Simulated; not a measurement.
## Hf_i (6-fold void) in HfO2 (P2_1/c), charge +1

Aim: the structure, spin and electronic states of Hf_i (6-fold void) in HfO2 (P2_1/c) with charge +1. The model is a cell of 96 host atoms with 1 Hf put in.

Main program and level: unnamed code; plane-wave PAW DFT, r2SCAN; relaxation and single points of a defect supercell at fixed charge in a uniform background.

**1. The starting structure**

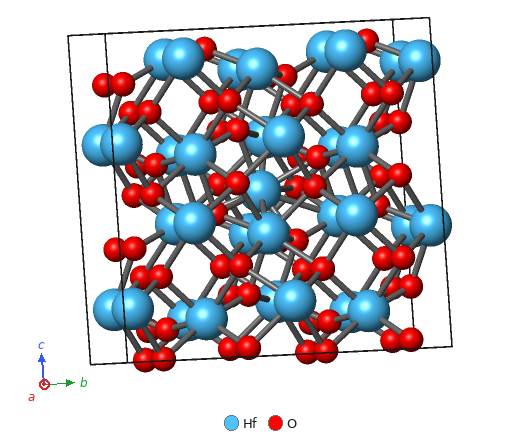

The cell as given, slightly off an axis (hafnium blue, oxygen red). Bonds to atoms that aren't drawn are left out.

The cell holds 97 atoms: 33 Hf and 64 O. Its edges and angles: a = 10.229 Å, b = 10.363 Å, c = 10.593 Å, α = 90.0°, β = 99.5°, γ = 90.0°. It derives from HfO2 (space group P2_1/c). Nearest the centre at fractional (0.435, 0.235, 0.483): Hf97 at 0.00 Å, O11 at 2.00 Å, Hf15 at 2.02 Å, O19 at 2.02 Å, O60 at 2.04 Å, O22 at 2.13 Å, O69 at 2.21 Å, O5 at 2.58 Å. The cell carries charge +1.

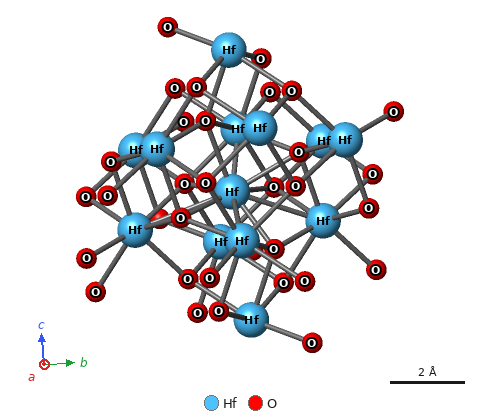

The atoms within 5 Å of the centre.

Known beforehand: the electronic dielectric constant, principal values (4.68, 5.06, 5.10), and the static one, principal values (15.30, 19.46, 21.76), computed on the host (DFPT, PBEsol, on the r2SCAN cell), and a cell off the functional's own equilibrium shifts the ionic part.

The cell's shortest repeat is 10.2 Å.

Spin is on, and the cell's moment is fixed at 1 μB.

**2. Relaxing the atoms, r2SCAN**

Each atom starts 0.05 Å or so off its site in a random direction. Forces are taken at one point at (¼, ¼, ¼). The cell holds 1 electron fewer than the neutral one, with a uniform background that keeps it neutral on the whole. The electron count is odd, so at least one spin is unpaired; this run locks the moment at 1 μB.

The input, qp1_M1.relax/input.yaml:

```yaml
crystal:
  lattice:
    - [5.11472524, 0.0, 0.00439096]
    - [0.0, 5.18131434, 0.0]
    - [-0.8752188, 0.0, 5.22383757]
  atoms:
    - { symbol: Hf, position: [0.27617734, 0.45817284, 0.70826142] }
    - { symbol: Hf, position: [0.72382266, 0.95817284, 0.79173858] }
    - { symbol: Hf, position: [0.72382266, 0.54182716, 0.29173858] }
    - { symbol: Hf, position: [0.27617734, 0.04182716, 0.20826142] }
    - { symbol: O, position: [0.44799697, 0.74237157, 0.97842192] }
    - { symbol: O, position: [0.55200303, 0.24237157, 0.52157808] }
    - { symbol: O, position: [0.55200303, 0.25762843, 0.02157808] }
    - { symbol: O, position: [0.44799697, 0.75762843, 0.47842192] }
    - { symbol: O, position: [0.06994267, 0.33347536, 0.34426322] }
    - { symbol: O, position: [0.93005733, 0.83347536, 0.15573678] }
    - { symbol: O, position: [0.93005733, 0.66652464, 0.65573678] }
    - { symbol: O, position: [0.06994267, 0.16652464, 0.84426322] }
  supercell: [2, 2, 2]
  defects:
    - { interstitial: { symbol: Hf, position: [0.434648, 0.235182, 0.483403] } }
total_charge: 1
basis:
  ecutwfc: 500
  xc_grid: 2
hamiltonian:
  xc: r2scan
  pseudopotentials: { kind: paw, paw: { folder: soft_1 } }
kpoints:
  mp_grid: { grid: [1, 1, 1], shift: [0.25, 0.25, 0.25] }
magnetization:
  spin_polarized: true
  initial_magnetization: 1
  spin_locking: { lock_magnetization: hard }
scf:
  occupations: { method: fixed }
  max_iter: 100
output:
  forces: true
  charged_corrections:
    epsilon: [[5.04, 0.0, 0.14], [0.0, 5.06, 0.0], [0.14, 0.0, 4.74]]
    static_epsilon: [[21.35, 0.0, 1.58], [0.0, 19.46, 0.0], [1.58, 0.0, 15.71]]
relax:
  f_tol: 0.02
  max_steps: 80
  random_displacement: { amplitude: 0.05, seed: 8991 }
checkpoint:
  write: "../qp1_M1.relax.run"
  compress: false
  write_wavefunctions: true
  write_every: 100000
```

On the command line:

```console
dft run input.yaml --threads 32 --pin off --max-ram 56524MiB --backend cuda --events-out ev --progress --plain --runs-dir out --max-vram 78GiB
```

Log:

```text
[... repeated set-up lines and file paths are left out, and long positions are rounded to six places ...]
Warning: This run holds its total moment fixed (magnetization.spin_locking.lock_magnetization: hard) and mixes its density by anderson or broyden (scf.mixing.algorithm, typed or taken by auto). Slabs  [...]
Engine: dft, aarch64-unknown-linux-gnu
[...]
Pseudopotential: Hf, paw, valence charge 26, recommended cutoff 500 eV (meta_gga), soft_1/Hf.paw
Pseudopotential: O, paw, valence charge 6, recommended cutoff 500 eV (meta_gga), soft_1/O.paw
Functional definition: r2SCAN
[...]
Crystal: 97 atoms, lattice volume = 1107.655 Å³
Basis set: ecut = 500 eV, 28081 PW (Γ), exchange–correlation on 150×160×160 points (8 copies of the dense FFT grid, shifted against one another)
[...]
SCF iter   2: F=—  HF=-555809.206332 eV  |F-HF|=—  |Δ(HF+E_count)|=    2.56e1  Δρ=3.28e-2 (↑3.23e-2 ↓3.28e-2)  dr2=4.29e1  dr2_τ=1.30e0  dr2_m=1.56e-1  M=1.000 μB ∫|m|=1.261 μB  β_m=1.20  ethr=3.10e-3 [...]
[...]
SCF iter  14: F=-555805.331653 eV  HF=-555805.331648 eV  |F-HF|=4.72e-6  |Δ(HF+E_count)|=   1.08e-5  Δρ=1.27e-5 (↑1.27e-5 ↓1.17e-5)  dr2=6.25e-6  dr2_τ=7.62e-8  dr2_m=1.04e-7  M=1.000 μB ∫|m|=1.191 μB [...]
SCF 1 converged in 14 iterations: F = -555805.331653 eV  dr2 = 6.25e-6
[...]
relax step   1: F+E_penalty+E_count = -555805.33165316 eV  Δ(F+E_penalty+E_count) = +0.000e0 eV  max|allowed force component| = 1.771e1 eV/Å  Δτ_max = 0.0000 Å  (14 SCF iters, dr2 threshold 1.00e-5 eV [...]
[... the SCF cycles and remarks between the steps are left out from here to the last step ...]
relax step   9: F+E_penalty+E_count = -555814.30728954 eV  Δ(F+E_penalty+E_count) = -5.633e-3 eV  max|allowed force component| = 1.564e-2 eV/Å  Δτ_max = 0.0117 Å  (7 SCF iters, dr2 threshold 6.55e-6 e [...]
[...]
relax step  10: F+E_penalty+E_count = -555814.30728990 eV  Δ(F+E_penalty+E_count) = -3.562e-7 eV  max|allowed force component| = 1.545e-2 eV/Å  Δτ_max = 0.0000 Å  (4 SCF iters, accepted)
[...]
SCF converged after 2 iterations
[...]
```

It took 21 s on 1 × NVIDIA GB200 with 32 threads of Arm Neoverse V2, shared host; peak memory 4.2 GiB.

Step by step:

| step | energy less that of the first step (eV) | largest force component (eV/Å) |
| --- | --- | --- |
| 1 | 0.0000 | 17.7108 |
| 2 | -5.6591 | 4.0846 |
| 3 | -8.3544 | 1.6753 |
| 4 | -8.8391 | 0.6353 |
| 5 | -8.9101 | 0.8268 |
| 6 | -8.9546 | 0.5066 |
| 7 | -8.9681 | 0.2326 |
| 8 | -8.9700 | 0.1762 |
| 9 | -8.9756 | 0.0156 |
| 10 | -8.9756 | 0.0155 |

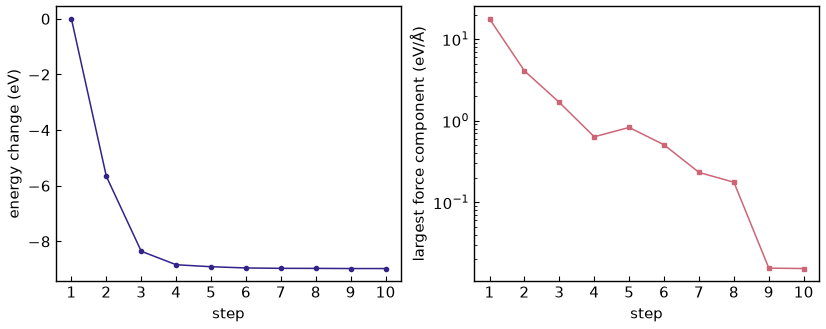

Energy and largest force along the relaxation.

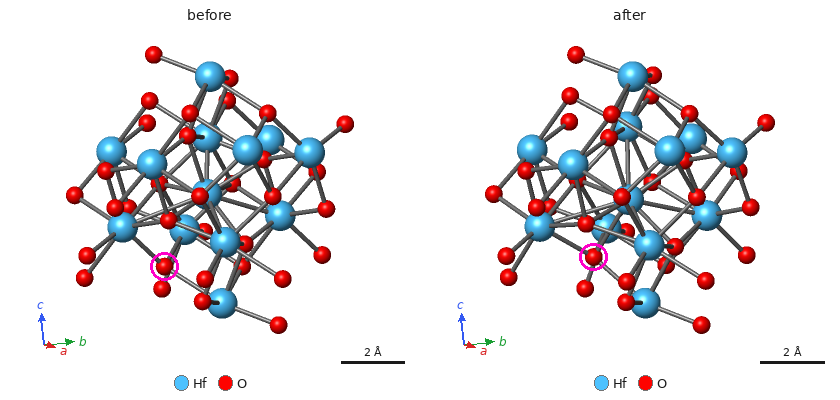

Before and after: the atoms that start within 5 Å of the centre. O6, which moves most, is ringed if it is among them.

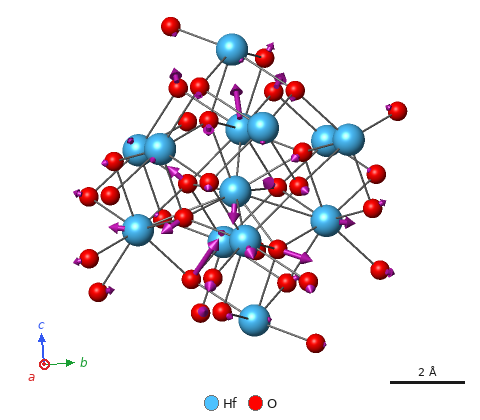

Displacements in the relaxation from the typed sites near the centre, exaggerated, the mean shift taken out; the longest in the cell stands for 0.42 Å.

The atoms that moved most (Å, from the sites as typed, ahead of the random displacement, the mean shift of all atoms taken out):

| atom | dx | dy | dz | length |
| --- | --- | --- | --- | --- |
| O6 | 0.219 | 0.198 | 0.298 | 0.420 |
| Hf15 | -0.215 | -0.003 | 0.309 | 0.376 |
| O11 | 0.144 | 0.230 | -0.096 | 0.288 |
| O60 | 0.089 | -0.171 | -0.099 | 0.217 |
| O20 | -0.146 | 0.090 | 0.123 | 0.211 |
| Hf97 | 0.055 | -0.028 | -0.180 | 0.190 |
| Hf49 | 0.154 | 0.021 | -0.100 | 0.185 |
| O19 | 0.011 | -0.126 | 0.118 | 0.173 |

The largest force component ends at 0.0155 eV/Å, within the tolerance of 0.02 eV/Å. The energy fell by 8.98 eV, counted from the randomly displaced start.

Neighbours of Hf97 at the end:

| atom | distance (Å) |
| --- | --- |
| O11 | 2.110 |
| O60 | 2.150 |
| O22 | 2.163 |
| O19 | 2.173 |
| O69 | 2.240 |
| O6 | 2.340 |
| O5 | 2.503 |
| Hf15 | 2.573 |

**3. Levels and charges at this geometry**

Defect states can disperse in a cell of this size, so the energy is taken again at a 2×2×2 shifted mesh, on the relaxed structure. This run also reports how far each state near the gap is spread, and the spin density at the nuclei.

The sampling is now a 2×2×2 shifted mesh.

The input, qp1_M1.point/input.yaml:

```yaml
crystal:
  checkpoint: "../qp1_M1.relax.run"
  host: checkpoint
total_charge: 1
basis:
  ecutwfc: 500
  xc_grid: 2
hamiltonian:
  xc: r2scan
  pseudopotentials: { kind: paw, paw: { folder: soft_1 } }
kpoints:
  mp_grid: { grid: [2, 2, 2], shift: [0.5, 0.5, 0.5] }
magnetization:
  spin_polarized: true
  initial_magnetization: 1
  spin_locking: { lock_magnetization: hard }
scf:
  occupations: { method: fermi_dirac, width: 0.01 }
  max_iter: 100
output:
  forces: true
  eigenvalues: true
  charged_corrections:
    epsilon: [[5.04, 0.0, 0.14], [0.0, 5.06, 0.0], [0.14, 0.0, 4.74]]
    static_epsilon: [[21.35, 0.0, 1.58], [0.0, 19.46, 0.0], [1.58, 0.0, 15.71]]
    defect_position: [0.434648, 0.235182, 0.483403]
  eigenstates: { localisation: true }
  populations: true
  efg: {}
checkpoint:
  read: "../qp1_M1.relax.run"
  write: "../qp1_M1.point.run"
  compress: false
  write_wavefunctions: false
  write_every: 100000
```

Log:

```text
[...]
crystal.checkpoint: the structure is that of <dir>, a `relax` run, at its step 10: its result, under r2scan at a charge of 1 e; 97 atoms read, 0 with a starting moment; crystal.structure_sha256 for th [...]
Hf: output.efg is read without spin–orbit coupling, which moves field gradients at and beside such atoms by some per cent and up to a factor of two; PAW files take it under magnetization.noncollinear  [...]
[...]
Crystal: 97 atoms, lattice volume = 1107.655 Å³
Basis set: ecut = 500 eV, 28081 PW (Γ), exchange–correlation on 150×160×160 points (8 copies of the dense FFT grid, shifted against one another)
[...]
k-points: 4 of 8 (time reversal used)
[...]
SCF iter   1: F=—  HF=-555814.293597 eV  |F-HF|=—  |Δ(HF+E_count)|=         —  Δρ=3.27e-5 (↑3.27e-5 ↓2.63e-5)  dr2=2.86e-5  dr2_τ=4.72e-7  dr2_m=1.52e-6  M=1.000 μB ∫|m|=1.121 μB  β_m=1.20  ethr=2.95e [...]
[...]
SCF 1 converged in 6 iterations: F = -555814.300711 eV  dr2 = 4.21e-8
[...]
SCF converged after 6 iterations
[...]
--- Löwdin populations: 97 sites ---
[...]
spilling = 0.002655 (of n_electrons = 1241.000000)
[...]
```

Wall time 16 s (1 × NVIDIA GB200 with 32 threads); peak memory 5.2 GiB; 4.3 min of CPU time.

Under r2SCAN at a 2×2×2 shifted mesh the largest force component on this structure is 0.02 eV/Å.

From eigenstates.tsv, first k-point; energies on the run's zero. The participation number counts the atoms that a state is spread over, of 97; bands count from 0.

| spin | band | energy (eV) | occupation | participation | largest share on | share |
| --- | --- | --- | --- | --- | --- | --- |
| down | 614 | 12.535 | 1.00 | 42.0 | O47 | 0.06 |
| down | 615 | 12.598 | 1.00 | 54.5 | O70 | 0.04 |
| down | 616 | 12.639 | 1.00 | 34.4 | O84 | 0.07 |
| down | 617 | 12.818 | 1.00 | 31.8 | O96 | 0.06 |
| down | 618 | 12.846 | 1.00 | 35.5 | O70 | 0.05 |
| down | 619 | 16.469 | 1.00 | 8.0 | Hf97 | 0.29 |
| down | 620 | 17.418 | 0.00 | 17.8 | Hf97 | 0.17 |
| down | 621 | 17.848 | 0.00 | 58.5 | Hf27 | 0.04 |
| down | 622 | 17.907 | 0.00 | 54.9 | Hf40 | 0.06 |
| down | 623 | 18.001 | 0.00 | 54.0 | Hf1 | 0.04 |
| down | 624 | 18.092 | 0.00 | 54.5 | Hf26 | 0.06 |
| up | 615 | 12.594 | 1.00 | 54.4 | O70 | 0.04 |
| up | 616 | 12.636 | 1.00 | 34.6 | O84 | 0.07 |
| up | 617 | 12.816 | 1.00 | 30.6 | O96 | 0.07 |
| up | 618 | 12.845 | 1.00 | 34.6 | O21 | 0.05 |
| up | 619 | 16.165 | 1.00 | 7.1 | Hf97 | 0.28 |
| up | 620 | 16.494 | 1.00 | 7.4 | Hf97 | 0.31 |
| up | 621 | 17.812 | 0.00 | 52.2 | Hf15 | 0.05 |
| up | 622 | 17.834 | 0.00 | 59.4 | Hf27 | 0.04 |
| up | 623 | 17.936 | 0.00 | 52.2 | Hf26 | 0.05 |
| up | 624 | 18.062 | 0.00 | 56.5 | Hf1 | 0.06 |
| up | 625 | 18.110 | 0.00 | 57.3 | Hf27 | 0.05 |

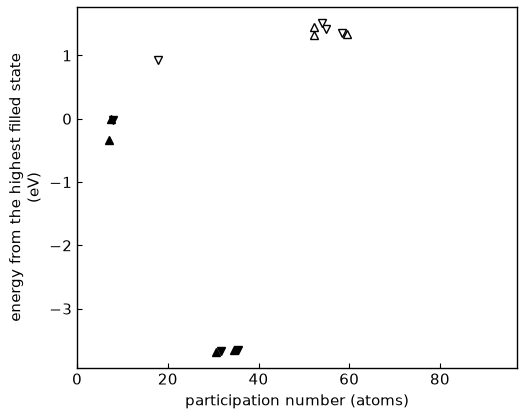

States next to the filling edge at the first k-point: energy against spread. Filled marks are occupied, open marks empty; triangles up and down are the spins.

Under r2SCAN at the first k-point of a 2×2×2 shifted mesh, the highest filled state is spin up, spread over 7 of 97 atoms, and the lowest empty one, 0.92 eV above it, is spin down, spread over 18 of 97 atoms.

The largest moments in the atoms' spheres: Hf97 0.14, Hf49 0.10, Hf15 0.02, O53 0.02, O60 0.02, O67 0.01 μB.

Contact couplings A = (2/3) μ0 ge μB gN μN ρs / (2S h), for each element's most abundant magnetic isotope:

| atom | isotope | distance from the centre (Å) | contact spin density (e/Å³) | A (MHz) |
| --- | --- | --- | --- | --- |
| Hf97 | 177Hf | 0.18 | 6.14 | 165.0 |
| Hf49 | 177Hf | 2.85 | 2.62 | 70.3 |
| O53 | 17O | 3.36 | 0.206 | -18.5 |
| O5 | 17O | 2.43 | 0.175 | -15.7 |
| Hf50 | 177Hf | 5.29 | 0.491 | 13.2 |
| Hf74 | 177Hf | 5.32 | 0.292 | 7.8 |
| Hf64 | 177Hf | 3.19 | -0.288 | -7.7 |
| O19 | 17O | 2.10 | 0.0814 | -7.3 |
| O69 | 17O | 2.11 | 0.0701 | -6.3 |
| Hf15 | 177Hf | 2.39 | -0.234 | -6.3 |

From the caveats of place-levels on the r2SCAN run of this state at a 2×2×2 shifted mesh, each cut to its opening words:

- charge +1 (1 μB): it parts from the run at its places by a charge that spreads by about 1.9 Å along one vector (1.7 Å or more is wide), by the spins about the atoms, where the [...]
- charge +1 (1 μB): flagged: stability check not made

**4. Results**

| Item | Value |
| --- | --- |
| charge | +1 |
| total moment | 1.00 μB, locked in the input |
| energy gained in the first finished relaxation of this state as set up | 8.98 eV, from the start as set up |
| largest displacement from the places given at the start | 0.42 Å |
| neighbours of Hf97 | O 2.11, O 2.15, O 2.16, O 2.17, O 2.24, O 2.34 Å |
| correction by place-levels, image charge and alignment (r2SCAN) | 0.49 eV |
| highest filled state at the first k-point | spin up, spread over 7 of 97 atoms |
| lowest empty state at the first k-point | 0.92 eV above it, spin down, spread over 18 of 97 atoms |
| largest contact hyperfine coupling | 165 MHz (177Hf, Hf97) |

**Reading.** At charge +1 the cell relaxes by 8.98 eV from its start (a figure that depends in part on that start) in its first finished relaxation; after the last one (r2SCAN) atoms stand up to 0.42 Å from the places given at the start; at the first k-point the highest filled state is spread over 7 of 97 atoms and the lowest empty one lies 0.92 eV above it. place-levels (r2SCAN) holds charge +1 at 1 μB, and puts (+2/+1) at 3.54 eV and (+1/0) at 3.95 eV above the valence top, with a gap of 4.60 eV. The energy fell by 8.976 eV from the randomly displaced start; against the sites as typed, O6 ends farthest off, by 0.42 Å, once the mean shift is taken out. Against a neutral run at the same places, place-levels reads the difference in charge as wide (1.86 Å where it is widest against the cell, wide from 1.75 Å); the carrier so read can be that of either run. Limits: r2SCAN makes the gap too small and tends to spread out bound carriers; spin–orbit coupling, which can matter with heavy atoms, is left out.

[Logs are printed without paths, hosts, clocks, repeated set-up lines and the standing remarks that a program may print on its own settings, such as how far it seeks lower states.]

[Hosts, paths, dates, database ids (printed as entryN), source tags and the programs' standing remarks are cut or masked in the printed files.]

[A defect's name tells the site on which it was built; relaxed atoms can leave that site.]

[For some hosts the program warned that the k-mesh of the response run may be too coarse for force constants and the static dielectric constant; such warnings are not shown here.]
